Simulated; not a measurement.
## Geometry relaxation of Bi$_{2}$Pd (part 1 of 2)

- system: Bi$_{2}$Pd (I4/mmm, 3 atoms in the cell)
- method: DFT LDA, scalar-relativistic, plane waves, PAW, no spin polarisation

The structure derives from an entry of the Crystallography Open Database. It belongs to a series of runs on one base structure; here: relaxed at 2 GPa. Figures and captions count atoms from 1; the log counts them from 0 in places.

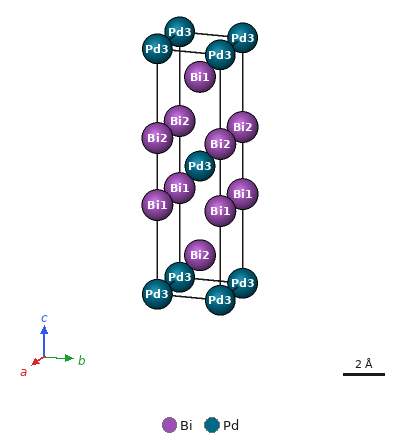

**Figure 1.** The starting structure (spheres-only view of the cell 2 times as large as that of the calculation, set on its symmetry axes, seen slightly off an axis; atoms are numbered from 1 in the order of the input). An atom can appear more than once, as a periodic image.

### The input
```yaml
crystal:
  lattice:
    - [-1.6659919921, 1.6659919921, 6.3578628495]
    - [1.6659919921, -1.6659919921, 6.3578628495]
    - [1.6659919921, 1.6659919921, -6.3578628495]
  atoms:
    - { symbol: Bi, position: [0.3633922929, 0.3633922929, 0.0] }
    - { symbol: Bi, position: [0.6366077071, 0.6366077071, 0.0] }
    - { symbol: Pd, position: [0.0, 0.0, 0.0] }
basis:
  ecutwfc: 420
kpoints:
  mp_grid: { grid: [18, 18, 18] }
hamiltonian:
  xc: lda
scf:
  occupations: { method: fermi_dirac, width: 0.15 }
output:
  forces: true
  stress: true
  eigenvalues: true
relax:
  adjacent_minimum: "off"
  f_tol: 0.001
  max_steps: 60
  cell: { stress_tol: 0.02, p_target: 2.0 }
```

Machine: 1 thread of Intel Xeon @ 2.90GHz (Ice Lake), 192 GiB of memory available, shared host.

Launched with:
```bash
dft run input.yaml --threads 1 --pin off --max-ram 3072MiB --backend cpu --events-out ev --progress --plain --runs-dir out
```

### Log
```
basis.fft_grid_basis auto: the FFT boxes are laid along the combinations [[1, 0, 1], [0, 1, 1], [0, 0, 1]] of the cell's own vectors, 3.332, 3.332 and 6.780 Å long. The dense box has 24×24×48 points. Along the cell's own vectors, as sized, it would have 48×48×48, 4.00 times as many. Of the 16 symmetry operations that the crystal satisfies within crystal.symmetry.tolerance (time reversal apart; of a slab, those that keep its plane) the dense box along the cell's own vectors carries 16, and the one as laid loses 12 of those. basis.fft_grid_basis: typed keeps the cell's own vectors: state it where this run's energies or levels are differenced outside the engine with another run's, or held beside a run that keeps those vectors.
band count auto-derived: 30 (N_el = 48.0; filled up to band 24; 29 by the electrons, moments and atoms)
Engine: dft, x86_64-unknown-linux-gnu
Pseudopotentials: kind: paw
Pseudopotential: Bi, paw, valence charge 15, recommended cutoff 420 eV (normal), Bi.paw
Pseudopotential: Pd, paw, valence charge 18, recommended cutoff 420 eV (normal), Pd.paw
Functional definition: SPW92
  exchange = slater_x
  correlation = pw_c
Crystal: 3 atoms, lattice volume = 70.586 Å³
Basis set: ecut = 420 eV, 1401 PW (Γ), FFT grids on a1+a3, a2+a3, a3
Bands: 30, of which v1, the nominal top of the filled ones, is band 24 counted from 1 (23 counted from 0)
Symmetry: 16 space group operations
Space group: I4/mmm (ITA 139), of the structure as read, at distance tolerance 4.1e-5 Å
k-points: 480 of 5832
Non-local potential: Bi, projectors of the file, l = 0: 2, l = 1: 2, l = 2: 2, l = 3: 2
Non-local potential: Pd, projectors of the file, l = 0: 2, l = 1: 2, l = 2: 2, l = 3: 1
PAW form: soft (Blöchl's): semilocal exchange-correlation on the pseudo side does not see the compensation charge
PAW frozen core: Bi, regenerated for the run's functional, and the local potential with it (the file was generated under x = pbe(κ = 0.804, μ = 0.2195149727645171), c = pbe(β = 0.06672455060314922))
PAW frozen core: Pd, regenerated for the run's functional, and the local potential with it (the file was generated under x = pbe(κ = 0.804, μ = 0.2195149727645171), c = pbe(β = 0.06672455060314922))
PAW one-centre angular grid: Bi, 590 points (default); XC on 64 Gauss nodes
PAW one-centre angular grid: Pd, 590 points (default); XC on 64 Gauss nodes
Initial density: superposition of atomic densities (neutral atoms: chi_scale 0, normalization atom), corrected by the library's trained network
Initial wavefunctions: pseudopotential atomic-orbital guess
Functional: x = slater, c = lda
SCF iter   1: F=—  HF=-31017.030595 eV  |F-HF|=—  |Δ(HF+E_count)|=         —  Δρ=9.50e-3  dr2=8.22e-2  ethr=1.77e-3  ⟨swp⟩=6.6  Hψ=59782  notcnv=0
preconditioner: auto → Kerker (q_TF=auto, 2.558 Å⁻¹)  [metal: Δε(μ)=0.005 eV  Ē_g=18.037 eV  σ=0.150 eV  W_gap=0.01  n_scr=20 (ndim 8)  ℏωp=28.0 eV  f_vac=0.000  D(μ)=1.20/eV (n_scr^D=2)]
SCF iter   2: F=—  HF=-31017.021667 eV  |F-HF|=—  |Δ(HF+E_count)|=   8.93e-3  Δρ=4.01e-3  dr2=1.58e-2  ethr=1.71e-4  ⟨swp⟩=1.0  Hψ=18240  notcnv=0
SCF iter   3: F=—  HF=-31017.019378 eV  |F-HF|=—  |Δ(HF+E_count)|=   2.29e-3  Δρ=9.08e-4  dr2=1.25e-3  ethr=3.30e-5  ⟨swp⟩=1.4  Hψ=14665  notcnv=0
SCF iter   4: F=—  HF=-31017.019179 eV  |F-HF|=—  |Δ(HF+E_count)|=   1.99e-4  Δρ=1.97e-4  dr2=5.62e-5  ethr=2.60e-6  ⟨swp⟩=2.0  Hψ=18529  notcnv=0
SCF iter   5: F=—  HF=-31017.019161 eV  |F-HF|=—  |Δ(HF+E_count)|=   1.73e-5  Δρ=5.11e-5  dr2=4.43e-6  ethr=1.17e-7  ⟨swp⟩=2.2  Hψ=19273  notcnv=0
SCF iter   6: F=—  HF=-31017.019161 eV  |F-HF|=—  |Δ(HF+E_count)|=   5.10e-7  Δρ=1.05e-5  dr2=2.23e-7  ethr=9.23e-9  ⟨swp⟩=1.9  Hψ=16176  notcnv=0
SCF iter   7: F=-31017.019161 eV  HF=-31017.019161 eV  |F-HF|=1.25e-8  |Δ(HF+E_count)|=   2.96e-8  Δρ=3.96e-6  dr2=2.01e-8  ethr=2.08e-10  ⟨swp⟩=6.5  Hψ=65905  notcnv=0
SCF 1 converged in 7 iterations: F = -31017.019161 eV  dr2 = 2.01e-8
  greatest PAW one-centre occupation: 0.998 electrons in one spin orbital (limit 2), on the Pd atom at site 2 (counted from 0), in its partial waves of l = 0
relax step   1: F+E_penalty+E_count = -31017.01916074 eV  Δ(F+E_penalty+E_count) = +0.000e0 eV  max|allowed force component| = 1.492e-4 eV/Å  Δτ_max = 0.0000 Å  P = -0.005 GPa  Ω = 70.586 Å³  (7 SCF iters, dr2 threshold 1.00e-7 eV, accepted)
Crystal: 3 atoms, lattice volume = 65.622 Å³
Basis set: ecut = 420 eV, 1289 PW (Γ), FFT grids on a1+a3, a2+a3, a3
Initial density: handed on by an earlier stage of this run
Initial wavefunctions: those handed on with the density
iter 1 solved again at ethr=3.03e-4 eV; its pass at ethr=3.10e-3 eV (dr2=1.46e-1 eV) is discarded
SCF iter   1: F=—  HF=-31016.947732 eV  |F-HF|=—  |Δ(HF+E_count)|=         —  Δρ=9.05e-3  dr2=1.47e-1  ethr=3.03e-4  ⟨swp⟩=1.0  Hψ=72858  notcnv=0
preconditioner: auto → Kerker (q_TF=auto, 2.590 Å⁻¹)  [metal: Δε(μ)=0.009 eV  Ē_g=18.313 eV  σ=0.150 eV  W_gap=0.02  n_scr=20 (ndim 8)  ℏωp=29.0 eV  f_vac=0.000  D(μ)=1.12/eV (n_scr^D=2)]
SCF iter   2: F=—  HF=-31016.933849 eV  |F-HF|=—  |Δ(HF+E_count)|=   1.39e-2  Δρ=4.72e-3  dr2=5.18e-2  ethr=3.03e-4  ⟨swp⟩=1.0  Hψ=14400  notcnv=0
SCF iter   3: F=—  HF=-31016.925778 eV  |F-HF|=—  |Δ(HF+E_count)|=   8.07e-3  Δρ=1.11e-3  dr2=4.69e-3  ethr=1.08e-4  ⟨swp⟩=1.3  Hψ=14705  notcnv=0
SCF iter   4: F=—  HF=-31016.925037 eV  |F-HF|=—  |Δ(HF+E_count)|=   7.41e-4  Δρ=3.57e-4  dr2=1.63e-4  ethr=9.77e-6  ⟨swp⟩=1.8  Hψ=16228  notcnv=0
SCF iter   5: F=—  HF=-31016.925008 eV  |F-HF|=—  |Δ(HF+E_count)|=   2.94e-5  Δρ=8.09e-5  dr2=8.72e-6  ethr=3.39e-7  ⟨swp⟩=2.0  Hψ=18314  notcnv=0
SCF iter   6: F=—  HF=-31016.925007 eV  |F-HF|=—  |Δ(HF+E_count)|=   1.28e-6  Δρ=1.73e-5  dr2=3.04e-7  ethr=1.82e-8  ⟨swp⟩=2.1  Hψ=17733  notcnv=0
SCF iter   7: F=-31016.925007 eV  HF=-31016.925007 eV  |F-HF|=1.60e-8  |Δ(HF+E_count)|=   6.12e-8  Δρ=4.66e-6  dr2=2.28e-8  ethr=6.25e-10  ⟨swp⟩=6.5  Hψ=65613  notcnv=0
SCF 2 converged in 7 iterations: F = -31016.925007 eV  dr2 = 2.28e-8
relax step   2: F+E_penalty+E_count = -31016.92500656 eV  Δ(F+E_penalty+E_count) = +9.415e-2 eV  max|allowed force component| = 2.025e-1 eV/Å  Δτ_max = 0.0749 Å  P = +5.955 GPa  Ω = 65.622 Å³  energy of the carried Pulay correction = +1.057e-3 eV  (7 SCF iters, dr2 threshold 3.00e-7 eV, rejected (line search))
Crystal: 3 atoms, lattice volume = 69.018 Å³
Basis set: ecut = 420 eV, 1385 PW (Γ), FFT grids on a1+a3, a2+a3, a3
iter 1 solved again at ethr=1.52e-4 eV; its pass at ethr=3.10e-3 eV (dr2=7.30e-2 eV) is discarded
SCF iter   1: F=—  HF=-31017.023419 eV  |F-HF|=—  |Δ(HF+E_count)|=         —  Δρ=6.06e-3  dr2=7.26e-2  ethr=1.52e-4  ⟨swp⟩=1.0  Hψ=83233  notcnv=0
preconditioner: auto → Kerker (q_TF=auto, 2.568 Å⁻¹)  [metal: Δε(μ)=0.017 eV  Ē_g=18.165 eV  σ=0.150 eV  W_gap=0.03  n_scr=20 (ndim 8)  ℏωp=28.3 eV  f_vac=0.000  D(μ)=1.14/eV (n_scr^D=2)]
SCF iter   2: F=—  HF=-31017.014056 eV  |F-HF|=—  |Δ(HF+E_count)|=   9.36e-3  Δρ=2.92e-3  dr2=9.36e-3  ethr=1.51e-4  ⟨swp⟩=2.0  Hψ=15784  notcnv=0
SCF iter   3: F=—  HF=-31017.012627 eV  |F-HF|=—  |Δ(HF+E_count)|=   1.43e-3  Δρ=1.32e-3  dr2=5.04e-3  ethr=1.95e-5  ⟨swp⟩=1.5  Hψ=15402  notcnv=0
SCF iter   4: F=—  HF=-31017.011604 eV  |F-HF|=—  |Δ(HF+E_count)|=   1.02e-3  Δρ=3.79e-4  dr2=2.15e-4  ethr=1.05e-5  ⟨swp⟩=1.9  Hψ=15482  notcnv=0
SCF iter   5: F=—  HF=-31017.011549 eV  |F-HF|=—  |Δ(HF+E_count)|=   5.50e-5  Δρ=1.86e-4  dr2=4.05e-5  ethr=4.49e-7  ⟨swp⟩=2.0  Hψ=18155  notcnv=0
SCF iter   6: F=—  HF=-31017.011537 eV  |F-HF|=—  |Δ(HF+E_count)|=   1.18e-5  Δρ=3.84e-5  dr2=1.49e-6  ethr=8.43e-8  ⟨swp⟩=2.0  Hψ=17005  notcnv=0
SCF iter   7: F=—  HF=-31017.011539 eV  |F-HF|=—  |Δ(HF+E_count)|=   2.25e-6  Δρ=7.67e-6  dr2=6.42e-8  ethr=3.11e-9  ⟨swp⟩=2.1  Hψ=18779  notcnv=0
SCF iter   8: F=—  HF=-31017.011539 eV  |F-HF|=—  |Δ(HF+E_count)|=   1.13e-8  Δρ=2.51e-6  dr2=6.44e-9  ethr=1.34e-10  ⟨swp⟩=2.5  Hψ=23516  notcnv=0
SCF iter   9: F=—  HF=-31017.011539 eV  |F-HF|=—  |Δ(HF+E_count)|=   1.06e-9  Δρ=5.19e-7  dr2=2.81e-10  ethr=1.34e-11  ⟨swp⟩=1.8  Hψ=15608  notcnv=0
SCF iter  10: F=—  HF=-31017.011539 eV  |F-HF|=—  |Δ(HF+E_count)|=  1.82e-11  Δρ=8.44e-8  dr2=6.31e-12  ethr=1.00e-12  ⟨swp⟩=1.8  Hψ=15863  notcnv=0
SCF iter  11: F=-31017.011539 eV  HF=-31017.011539 eV  |F-HF|=3.64e-12  |Δ(HF+E_count)|=  7.28e-12  Δρ=2.38e-8  dr2=5.56e-13  ethr=1.00e-12  ⟨swp⟩=5.9  Hψ=62362  notcnv=0
SCF 3 converged in 11 iterations: F = -31017.011539 eV  dr2 = 5.56e-13
relax step   3: F+E_penalty+E_count = -31017.01153933 eV  Δ(F+E_penalty+E_count) = +7.621e-3 eV  max|allowed force component| = 7.571e-3 eV/Å  Δτ_max = 0.0180 Å  P = +1.721 GPa  Ω = 69.018 Å³  energy of the carried Pulay correction = +3.258e-4 eV  (11 SCF iters, accepted)
Crystal: 3 atoms, lattice volume = 68.718 Å³
Basis set: ecut = 420 eV, 1361 PW (Γ), FFT grids on a1+a3, a2+a3, a3
iter 1 solved again at ethr=1.23e-6 eV; its pass at ethr=3.10e-3 eV (dr2=5.89e-4 eV) is discarded
SCF iter   1: F=—  HF=-31017.008282 eV  |F-HF|=—  |Δ(HF+E_count)|=         —  Δρ=5.48e-4  dr2=5.80e-4  ethr=1.23e-6  ⟨swp⟩=2.3  Hψ=68556  notcnv=0
preconditioner: auto → Kerker (q_TF=auto, 2.570 Å⁻¹)  [metal: Δε(μ)=0.011 eV  Ē_g=18.158 eV  σ=0.150 eV  W_gap=0.02  n_scr=20 (ndim 8)  ℏωp=28.3 eV  f_vac=0.000  D(μ)=1.15/eV (n_scr^D=2)]
SCF iter   2: F=—  HF=-31017.008210 eV  |F-HF|=—  |Δ(HF+E_count)|=   7.23e-5  Δρ=2.72e-4  dr2=7.12e-5  ethr=1.21e-6  ⟨swp⟩=2.0  Hψ=16537  notcnv=0
SCF iter   3: F=—  HF=-31017.008195 eV  |F-HF|=—  |Δ(HF+E_count)|=   1.47e-5  Δρ=1.19e-4  dr2=4.22e-5  ethr=1.48e-7  ⟨swp⟩=2.0  Hψ=23860  notcnv=0
SCF iter   4: F=—  HF=-31017.008187 eV  |F-HF|=—  |Δ(HF+E_count)|=   8.36e-6  Δρ=3.54e-5  dr2=1.99e-6  ethr=8.80e-8  ⟨swp⟩=1.9  Hψ=15412  notcnv=0
SCF iter   5: F=-31017.008186 eV  HF=-31017.008187 eV  |F-HF|=2.20e-7  |Δ(HF+E_count)|=   4.91e-7  Δρ=1.72e-5  dr2=2.73e-7  ethr=6.25e-10  ⟨swp⟩=6.6  Hψ=69130  notcnv=0
SCF 4 converged in 5 iterations: F = -31017.008186 eV  dr2 = 2.73e-7
relax step   4: F+E_penalty+E_count = -31017.00818638 eV  Δ(F+E_penalty+E_count) = +3.353e-3 eV  max|allowed force component| = 1.190e-3 eV/Å  Δτ_max = 0.0047 Å  P = +2.037 GPa  Ω = 68.718 Å³  energy of the carried Pulay correction = +3.886e-4 eV  (5 SCF iters, dr2 threshold 3.00e-7 eV, accepted)
Crystal: 3 atoms, lattice volume = 68.735 Å³
iter 1 solved again at ethr=6.71e-9 eV; its pass at ethr=3.10e-3 eV (dr2=3.22e-6 eV) is discarded
SCF iter   1: F=—  HF=-31017.008418 eV  |F-HF|=—  |Δ(HF+E_count)|=         —  Δρ=4.37e-5  dr2=9.93e-7  ethr=6.71e-9  ⟨swp⟩=3.0  Hψ=76296  notcnv=0
preconditioner: auto → Kerker (q_TF=auto, 2.570 Å⁻¹)  [metal: Δε(μ)=0.002 eV  Ē_g=18.158 eV  σ=0.150 eV  W_gap=0.00  n_scr=20 (ndim 8)  ℏωp=28.3 eV  f_vac=0.000  D(μ)=1.15/eV (n_scr^D=2)]
SCF iter   2: F=—  HF=-31017.008418 eV  |F-HF|=—  |Δ(HF+E_count)|=   1.62e-7  Δρ=2.67e-5  dr2=3.11e-7  ethr=2.07e-9  ⟨swp⟩=1.2  Hψ=14488  notcnv=0
SCF iter   3: F=—  HF=-31017.008418 eV  |F-HF|=—  |Δ(HF+E_count)|=   4.44e-8  Δρ=1.18e-5  dr2=1.23e-7  ethr=6.49e-10  ⟨swp⟩=2.0  Hψ=25066  notcnv=0
SCF iter   4: F=—  HF=-31017.008418 eV  |F-HF|=—  |Δ(HF+E_count)|=   2.08e-8  Δρ=3.06e-6  dr2=2.23e-8  ethr=2.56e-10  ⟨swp⟩=2.0  Hψ=17619  notcnv=0
SCF iter   5: F=-31017.008418 eV  HF=-31017.008418 eV  |F-HF|=1.47e-9  |Δ(HF+E_count)|=   3.57e-9  Δρ=6.74e-7  dr2=1.75e-9  ethr=2.46e-11  ⟨swp⟩=4.7  Hψ=44601  notcnv=0
SCF 5 converged in 5 iterations: F = -31017.008418 eV  dr2 = 1.75e-9
relax step   5: F+E_penalty+E_count = -31017.00841825 eV  Δ(F+E_penalty+E_count) = -2.319e-4 eV  max|allowed force component| = 7.957e-4 eV/Å  Δτ_max = 0.0001 Å  P = +2.010 GPa  Ω = 68.735 Å³  energy of the carried Pulay correction = +3.847e-4 eV  (5 SCF iters, dr2 threshold 1.18e-8 eV, accepted)
Crystal: 3 atoms, lattice volume = 68.738 Å³
iter 1 solved again at ethr=6.66e-9 eV; its pass at ethr=3.10e-3 eV (dr2=3.20e-6 eV) is discarded
SCF iter   1: F=—  HF=-31017.008467 eV  |F-HF|=—  |Δ(HF+E_count)|=         —  Δρ=3.87e-5  dr2=6.00e-7  ethr=6.66e-9  ⟨swp⟩=3.0  Hψ=76212  notcnv=0
preconditioner: auto → Kerker (q_TF=auto, 2.570 Å⁻¹)  [metal: Δε(μ)=0.013 eV  Ē_g=18.157 eV  σ=0.150 eV  W_gap=0.02  n_scr=20 (ndim 8)  ℏωp=28.3 eV  f_vac=0.000  D(μ)=1.15/eV (n_scr^D=2)]
SCF iter   2: F=—  HF=-31017.008467 eV  |F-HF|=—  |Δ(HF+E_count)|=   9.04e-8  Δρ=2.30e-5  dr2=2.68e-7  ethr=1.25e-9  ⟨swp⟩=1.0  Hψ=14400  notcnv=0
SCF iter   3: F=—  HF=-31017.008467 eV  |F-HF|=—  |Δ(HF+E_count)|=   5.35e-8  Δρ=3.22e-6  dr2=2.24e-8  ethr=5.58e-10  ⟨swp⟩=1.3  Hψ=15065  notcnv=0
SCF iter   4: F=-31017.008467 eV  HF=-31017.008467 eV  |F-HF|=1.13e-9  |Δ(HF+E_count)|=   4.65e-9  Δρ=8.92e-7  dr2=1.51e-9  ethr=3.60e-12  ⟨swp⟩=3.8  Hψ=59401  notcnv=0
SCF 6 converged in 4 iterations: F = -31017.008467 eV  dr2 = 1.51e-9
```

Run time: the LDA cell relaxation behind this (3 atoms in its input) took 5.2 min (wall time) on one thread of Intel Xeon Platinum 8375C (Ice Lake). The machine was shared, and the program was a development build.
